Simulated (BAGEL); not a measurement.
**CSeO (SMILES O=C=[Se]): B3LYP/6-31G(d) (density fitting with cc-pvqz-jkfit, spherical functions)**

Wanted: a single-point energy of CSeO. 

The results are computed with BAGEL 1.2.2.

5 further runs of the same task are left out: 2 that didn't finish, 3 set aside as unsound or not needed.

**Measured values to compare with.**

NIST CCCBDB quotes, for the gas: dipole moment 0.75 D.

How close the calculation comes is told below.

## 1. The system as given

CSeO has 3 atoms, charge 0, and is taken as a singlet. SMILES: `O=C=[Se]`. The coordinates come from a PBE0-D4/def2-TZVP relaxation.

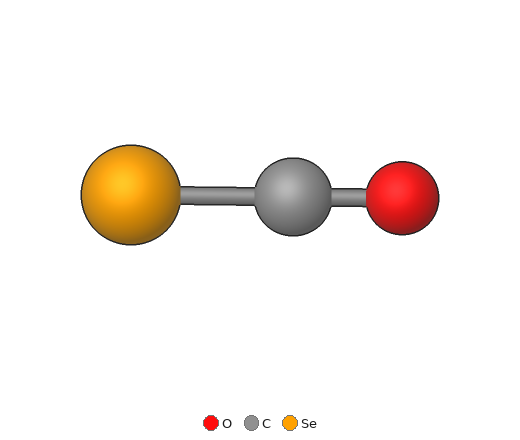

The structure, seen from a chosen angle (oxygen red, carbon grey, selenium orange).

## 2. The energy at B3LYP/6-31G(d) (density fitting with cc-pvqz-jkfit, spherical functions)

Contents of input.json:

```json
{ "bagel": [

{
  "title": "molecule",
  "basis": "6-31gs.json",
  "df_basis": "cc-pvqz-jkfit",
  "angstrom": true,
  "geometry": [
    { "atom": "O", "xyz": [   -0.819960,    0.994920,   -0.346520 ] },
    { "atom": "C", "xyz": [   -0.114120,    0.138480,   -0.048230 ] },
    { "atom": "Se", "xyz": [    0.934090,   -1.133390,    0.394750 ] }
  ]
},
{
  "title": "ks",
  "xc_func": "b3lyp"
},
{
  "title": "print",
  "file": "orbitals.molden",
  "orbitals": true
}

]}
```

The basis set 6-31G* is read from a file made from the Basis Set Exchange's data (not shown).

Run with:

```bash
$ BAGEL_NUM_THREADS=1 BAGEL input.json > input.out
```

Log:

```text
* using 1 threads per process

  ===============================================================
  ===============================================================

  *** Geometry ***

  { "atom" : "O", "xyz" : [     -1.549500,      1.880126,     -0.654828 ] },
  { "atom" : "C", "xyz" : [     -0.215656,      0.261689,     -0.091141 ] },
  { "atom" : "Se", "xyz" : [      1.765174,     -2.141797,      0.745969 ] },

  Number of auxiliary basis functions:      430

  Since a DF basis is specified, we compute 2- and 3-index integrals:
    o Being stored without compression. Storage requirement is 0.012 GB

  Number of basis functions:       60
  Number of electrons      :       48

    * METHOD: MOLECULE                             0.14

  *** Kohn-Sham DFT ***

    * Removing 3659 points whose weight is below 1.00e-10
    * Grid points: 41059

  === Nuclear Repulsion ===
   135.7572335533

       - DIIS with orbital gradients will be used.

  === KS iteration (b3lyp / 6-31gs.json) ===
      0      -2408.77107597          0.13386597           0.12
      1      -2074.85151313          0.30478574           0.10
      2      -2301.76124787          0.14204316           0.10
      3      -2346.25550621          0.35241706           0.13
      4      -2349.68349650          0.31079876           0.12
      5      -2350.72387885          0.30342308           0.12
      6      -2350.86843916          0.30177549           0.13
      7      -2344.16339806          0.35622948           0.11
      8      -2379.50376894          0.21973851           0.09
      9      -2510.46541906          0.09578403           0.09
     10      -2512.18051226          0.12713458           0.09
     11      -2514.38033746          0.03397650           0.09
     12      -2514.56022671          0.01500448           0.09
     13      -2514.61445749          0.00543719           0.09
     14      -2514.62402187          0.00135391           0.09
     15      -2514.62441466          0.00031092           0.10
     16      -2514.62444604          0.00001771           0.10
     17      -2514.62444615          0.00000380           0.10
     18      -2514.62444615          0.00000041           0.10
     19      -2514.62444615          0.00000012           0.12
     20      -2514.62444615          0.00000003           0.10
     21      -2514.62444615          0.00000003           0.09
     22      -2514.62444615          0.00000000           0.09
    * SCF iteration converged.

    * Permanent dipole moment:
           (   -0.118460,     0.143734,    -0.050061) a.u.

    * METHOD: KS                                   2.47

    * METHOD: PRINT                                0.01

  ===============================================================
```

Run time: 2.9 s. Hardware: 1 thread of Arm Neoverse V2, shared host; peak memory 0.17 GiB.

## 3. Outcome

Level: B3LYP/6-31G* (density fitting with cc-pvqz-jkfit, spherical functions).

| quantity | value |
| --- | --- |
| total energy | -2514.62445 Eh |
| dipole moment | 0.49 D |
| HOMO energy | -7.69 eV |
| LUMO energy | -1.01 eV |
| HOMO–LUMO gap | 6.69 eV |

**Reading.** Experiment gives 0.75 D for the dipole moment (NIST CCCBDB), so the computed value is 0.26 D (35 %) too low.
